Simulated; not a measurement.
# CHB (singlet): correlated methods under varied settings at distance B1–C2 = 1.810 Å

Aim: run CHB (singlet) at one geometry under a spread of methods and options, and see what each costs and gives.

Method: the settings change from run to run; program: unnamed code, Gaussian basis.

41 further runs of the same task are left out: 13 for a known fault of the program, 20 that didn't finish, 8 set aside as unsound or not needed.

## 1. The geometry

The geometry derives from a PBE0/def2-TZVP stationary point (not a proven minimum). One bond is set to the value named and the two fragments are kept rigid.

3 atoms, charge 0, spin multiplicity 1.

Atoms are counted from 1 here; the program's logs count them from 0.

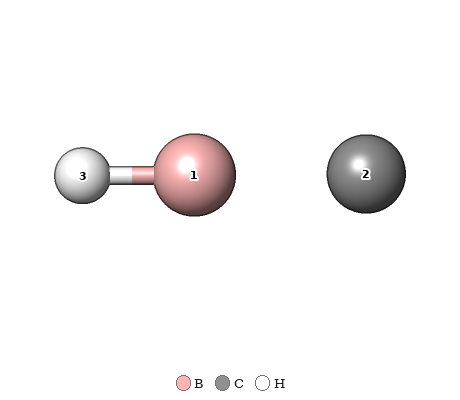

The geometry (boron pink, carbon grey, hydrogen white); atoms are numbered from 1 in the order of the file.

## 2. CISDT/6-31G

in.yaml reads:

```yaml
crystal:
  periodic: [false, false, false]
  atoms:
    - {symbol: B, position_ang: [0.000000, 0.000000, 0.210955]}
    - {symbol: C, position_ang: [0.000000, 0.000000, -1.599045]}
    - {symbol: H, position_ang: [0.000000, 0.000000, 1.388091]}
basis:
  gaussian: {orbitals: 6-31G, fitting: {mean_field: def2-universal-jkfit}}
hamiltonian: {pseudopotentials: {relativity: scalar}}
correlation: {active_space: {ras: {orbitals: [6, 0, 14], electrons: 12, max_holes: 3, max_particles: 3}, fixed_orbitals: true}}
scf: {lower_state_search: off}
```

Started as:

```bash
$ dft run in.yaml --threads 1 --pin off --events-out ev --progress --plain --max-ram 2393MiB
```

Standard output:

```text
Functional definition: HF
  name "HF"
  cite "Fock, Z. Phys. 61, 126 (1930) doi:10.1007/BF01340294"
  parent pbe
  exchange = exact_x
  correlation = 0
these checks for a lower state are left out or cut short: stability, starts, cluster_reference, orbital_swaps, neighbouring_geometries, increment
168 factors; integrals over basis functions are off by at most 3.9e-2 eV
mean field evaluation 1: about -1709.0089 eV, gradient 1.2e1 eV
mean field evaluation 2: about -1709.5644 eV, gradient 6.3e0 eV
mean field evaluation 4: about -1709.7411 eV, gradient 4.7e-1 eV
mean field evaluation 8: about -1709.7469 eV, gradient 8.5e-7 eV
mean field -1709.74694049 eV, -62.8320411548 hartree, gradient 8.5e-7 eV, S^2 0.000000; 0 other end points of the search recorded, 0 dependent functions left out
reference -1709.74694049 eV, -62.8320411548 hartree; 6, 6 occupied and 14, 14 virtual orbitals, 168 factors
state -1714.13783106 eV, -62.9934034071 hartree
Total energy: -1714.13783106 eV, -62.9934034071 hartree
Relativity: scalar
Checks for a lower state left out: stability, starts, cluster_reference, orbital_swaps, neighbouring_geometries, increment
```

Wall time 1.8 s (1 thread of Arm Neoverse V1, shared host).

From the report: 57,752 determinants.

## 3. CCSDT(Q)/B on UHF/6-31G

in.yaml reads:

```yaml
crystal:
  periodic: [false, false, false]
  atoms:
    - {symbol: B, position_ang: [0.000000, 0.000000, 0.210955]}
    - {symbol: C, position_ang: [0.000000, 0.000000, -1.599045]}
    - {symbol: H, position_ang: [0.000000, 0.000000, 1.388091]}
basis:
  gaussian: {orbitals: 6-31G, point_charges: [{charge: -0.50, position_ang: [2.510, -0.794, -0.681]}]}
magnetization: {spin_polarized: true, initial_magnetization: 0}
correlation: {method: ccsdt_q_b, electrons: outside_noble_gas, diis_vectors: 4}
```

Same command.

Standard output, cut to the lines that bear on the results:

```text
Functional definition: HF
  name "HF"
  cite "Fock, Z. Phys. 61, 126 (1930) doi:10.1007/BF01340294"
  parent pbe
[...]
443 factors; integrals over basis functions are off by at most 1.2e-7 eV
[...]
mean field -1710.47926368 eV, -62.8589535358 hartree, gradient 2.6e-6 eV, S^2 1.079811; 22 other end points of the search recorded, 0 dependent functions left out
determinant -1710.47926368 eV, -62.8589535358 hartree, with singles and doubles -1714.05079141 eV, -62.9902047590 hartree
determinant -1709.95795170 eV, -62.8397956737 hartree, with singles and doubles -1713.29565768 eV, -62.9624541062 hartree
determinant -1709.25566312 eV, -62.8139870447 hartree, with singles and doubles -1712.70392223 eV, -62.9407082294 hartree
determinant -1709.00133327 eV, -62.8046405950 hartree, with singles and doubles -1712.43647799 eV, -62.9308798352 hartree
determinant -1708.81503278 eV, -62.7977941783 hartree, with singles and doubles -1712.66608419 eV, -62.9393177073 hartree
determinant -1709.53441487 eV, -62.8242309823 hartree, with singles and doubles -1713.92756375 eV, -62.9856762262 hartree
determinant -1709.03088357 eV, -62.8057265486 hartree, with singles and doubles -1713.45802447 eV, -62.9684209756 hartree
2 core orbitals not correlated: weight in the atoms' cores, before any rotation towards them, 1.000 or more for the frozen orbitals, at most 0.000 for the correlated occupied ones
reference -1710.47926368 eV, -62.8589535358 hartree; 4, 4 occupied and 14, 14 virtual orbitals, 443 factors
second order -2.31001140 eV of doubles, -0.00000000 eV of singles
cycle   1  -2.79326263 eV  change   -4.8e-1 eV  update   9.5e-2
[...]
cycle  96  -4.05763254 eV  change   -9.5e-7 eV  update   4.2e-7
perturbative correction -0.11373295 eV, -0.0041796089 hartree
WARN: the results are in doubt because among natural orbitals full CI differs from the method by +0.431 eV
Total energy: -1714.65062918 eV, -63.0122483904 hartree
In doubt: among natural orbitals full CI differs from the method by +0.431 eV
```

It took 6 s on 1 thread of Arm Neoverse V1, shared host.

From the report: ⟨S²⟩ of the determinant 1.080 (pure singlet: 0.00); correlation -4.1714 eV; T1 0.164; largest double amplitude 0.94. The determinant is far from a pure spin state, so its energy mixes those of several spin states (harmless only where they are near-degenerate, as at dissociation). Mind the lines of doubt at the end of the log.

## 4. CCSD(T) on RHF/6-31G

in.yaml reads:

```yaml
crystal:
  periodic: [false, false, false]
  atoms:
    - {symbol: B, position_ang: [0.000000, 0.000000, 0.210955]}
    - {symbol: C, position_ang: [0.000000, 0.000000, -1.599045]}
    - {symbol: H, position_ang: [0.000000, 0.000000, 1.388091]}
basis:
  gaussian: {orbitals: 6-31G}
magnetization: {spin_polarized: false}
correlation: {method: ccsd_t, electrons: valence}
output: {forces: true}
```

Same command.

Standard output, cut to the lines that bear on the results:

```text
Functional definition: HF
  name "HF"
  cite "Fock, Z. Phys. 61, 126 (1930) doi:10.1007/BF01340294"
  parent pbe
[...]
285 factors; integrals over basis functions are off by at most 2.5e-4 eV
[...]
mean field -1709.18111547 eV, -62.8112474689 hartree, gradient 1.7e-6 eV, S^2 0.000000; 6 other end points of the search recorded, 0 dependent functions left out; unrestricted orbitals would lower it
determinant -1709.18111547 eV, -62.8112474689 hartree, with singles and doubles -1713.58121433 eV, -62.9729481194 hartree
determinant -1703.76299455 eV, -62.6121351978 hartree, with singles and doubles -1709.10253691 eV, -62.8083597602 hartree
[...]
unrestricted determinant -1710.28939211 eV, -62.8519758843 hartree, S^2 1.0306
2 core orbitals not correlated: weight in the atoms' cores, before any rotation towards them, 1.000 or more for the frozen orbitals, at most 0.000 for the correlated occupied ones
reference -1709.18111547 eV, -62.8112474689 hartree; 4, 4 occupied and 14, 14 virtual orbitals, 285 factors
second order -3.52882110 eV of doubles, -0.00000000 eV of singles
cycle   1  -4.39933036 eV  change    7.7e-4 eV  update   1.8e-3
[...]
cycle  11  -4.39912607 eV  change   -7.2e-6 eV  update   2.2e-6
perturbative correction -0.19252409 eV, -0.0070751298 hartree
[...]
Total energy: -1713.77276563 eV, -62.9799874998 hartree
Atom 0 at     0.000000     0.000000     0.210955 Å, force     0.000000    -0.000000    -4.660913 eV/Å
Atom 1 at     0.000000     0.000000    -1.599045 Å, force     0.000000    -0.000000     4.127754 eV/Å
Atom 2 at     0.000000     0.000000     1.388091 Å, force    -0.000000    -0.000000     0.533159 eV/Å
Dipole moment:    -0.000000     0.000000     0.389120 e Å
```

It took 0.76 s on 1 thread of Arm Neoverse V1, shared host.

From the report: correlation -4.5917 eV; T1 0.034; largest double amplitude 0.25.

## 5. CASSCF(2,9)/6-31G*

in.yaml reads:

```yaml
crystal:
  periodic: [false, false, false]
  atoms:
    - {symbol: B, position_ang: [0.000000, 0.000000, 0.210955]}
    - {symbol: C, position_ang: [0.000000, 0.000000, -1.599045]}
    - {symbol: H, position_ang: [0.000000, 0.000000, 1.388091]}
basis:
  gaussian: {orbitals: "6-31G*"}
hamiltonian: {pseudopotentials: {relativity: none}}
correlation: {active_space: {window: {electrons: 2, orbitals: 9}, states: [{multiplicity: 1, weights: [0.5, 0.5]}]}}
```

Same command.

Standard output:

```text
Functional definition: HF
  name "HF"
  cite "Fock, Z. Phys. 61, 126 (1930) doi:10.1007/BF01340294"
  parent pbe
  exchange = exact_x
  correlation = 0
543 factors; integrals over basis functions are off by at most 1.6e-7 eV
mean field evaluation 1: about -1708.7864 eV, gradient 1.3e1 eV
mean field evaluation 2: about -1708.7876 eV, gradient 1.3e1 eV
mean field evaluation 4: about -1709.5764 eV, gradient 2.5e0 eV
mean field evaluation 8: about -1709.6164 eV, gradient 1.6e-1 eV
mean field evaluation 16: about -1709.6168 eV, gradient 3.4e-2 eV
mean field evaluation 32: about -1704.0554 eV, gradient 6.4e-7 eV
mean field evaluation 64: about -1704.0594 eV, gradient 4.9e-2 eV
mean field -1709.61680718 eV, -62.8272588438 hartree, gradient 1.0e-5 eV, S^2 0.000000; 7 other end points of the search recorded, 0 dependent functions left out
reference -1709.61680718 eV, -62.8272588438 hartree; 6, 6 occupied and 26, 26 virtual orbitals, 543 factors
state -1711.06694129 eV, -62.8805502897 hartree
state -1711.06694129 eV, -62.8805502897 hartree
Total energy: -1711.06694129 eV, -62.8805502897 hartree
```

Run time: 2.8 s. Hardware: 1 thread of Arm Neoverse V1, shared host.

From the report: 81 determinants; active occupations (of the averaged states) 0.91, 0.91, 0.09, 0.09, 0.00, 0.00, 0.00, 0.00, 0.00.

## 6. CCSD/def2-SVP

in.yaml reads:

```yaml
crystal:
  periodic: [false, false, false]
  atoms:
    - {symbol: B, position_ang: [0.000000, 0.000000, 0.210955]}
    - {symbol: C, position_ang: [0.000000, 0.000000, -1.599045]}
    - {symbol: H, position_ang: [0.000000, 0.000000, 1.388091]}
basis:
  gaussian: {orbitals: def2-SVP}
magnetization: {spin_polarized: true, initial_magnetization: 0}
hamiltonian: {xc: {name: PBE0}}
correlation: {method: ccsd, electrons: all, diis_vectors: 4}
accuracy: high
output: {forces: true}
```

Launched as before.

Standard output, cut to the lines that bear on the results:

```text
Functional definition: PBE0
  name "PBE0"
  cite "Adamo & Barone, J. Chem. Phys. 110, 6158 (1999) doi:10.1063/1.478522"
  cite "Perdew, Burke & Ernzerhof, Phys. Rev. Lett. 77, 3865 (1996) doi:10.1103/PhysRevLett.77.3865"
  parent pbe
[...]
658 factors; integrals over basis functions are off by at most 2.8e-9 eV
[...]
mean field -1717.67941728 eV, -63.1235543000 hartree, gradient 2.5e-8 eV, S^2 1.002471; 10 other end points of the search recorded, 0 dependent functions left out
reference -1708.95293944 eV, -62.8028621543 hartree; 6, 6 occupied and 27, 27 virtual orbitals, 658 factors
second order -4.91186109 eV of doubles, -0.19502562 eV of singles
cycle   1  -5.31910036 eV  change   -2.2e-1 eV  update   8.3e-2
[...]
cycle  34  -5.63370507 eV  change   1.6e-10 eV  update   1.2e-9
WARN: the results are in doubt because among natural orbitals full CI differs from the method by +0.264 eV
[...]
Total energy: -1714.58664450 eV, -63.0098969969 hartree
Atom 0 at     0.000000     0.000000     0.210955 Å, force    -0.000000     0.000000    -6.310211 eV/Å
Atom 1 at     0.000000     0.000000    -1.599045 Å, force    -0.000000     0.000000     5.820950 eV/Å
Atom 2 at     0.000000     0.000000     1.388091 Å, force     0.000000    -0.000000     0.489261 eV/Å
Dipole moment:    -0.000000     0.000000     0.538866 e Å
In doubt: among natural orbitals full CI differs from the method by +0.264 eV
```

Run time: 11 s. Hardware: 1 thread of Arm Neoverse V1, shared host.

From the report: ⟨S²⟩ of the determinant 1.002 (pure singlet: 0.00); correlation -5.6337 eV; T1 0.009; largest double amplitude 0.15. The determinant is far from a pure spin state, so its energy mixes those of several spin states (harmless only where they are near-degenerate, as at dissociation). The orbitals are Kohn-Sham ones, so correlation energy and T1 don't compare with those on Hartree-Fock orbitals. The program marks this result as in doubt; its last lines say why.

## 7. All runs side by side

Where basis and cores are those of an earlier FCI/6-31G run (-1713.8916 eV), and the state is the same kind, the miss against it is given. † marks a result that the program doubts.

```csv
level,correlated,functions,energy (eV),from FCI (meV),time
CISDT/6-31G (relativity set),all,20,-1714.1378,,1.8 s
CCSDT(Q)/B on UHF/6-31G (beside a point charge) †,outside noble gas,20,-1714.6506,,6 s
CCSD(T) on RHF/6-31G,valence,20,-1713.7728,118.8,0.76 s
"CASSCF(2,9)/6-31G* (mean of several states)",,32,-1711.0669,,2.8 s
CCSD/def2-SVP (on PBE0 orbitals) †,all,33,-1714.5866,,11 s
```

## 8. Summary of results

| quantity | value |
| --- | --- |
| runs | 5 |
| quickest | CCSD(T) on RHF/6-31G, 0.76 s |
| slowest | CCSD/def2-SVP (on PBE0 orbitals) †, 11 s |

What this shows: Total energies in different bases, with other cores or another treatment of relativity can't be set against each other. CCSD/def2-SVP (on PBE0 orbitals) † took 15 times as long as CCSD(T) on RHF/6-31G; the jobs differ in more than the method.
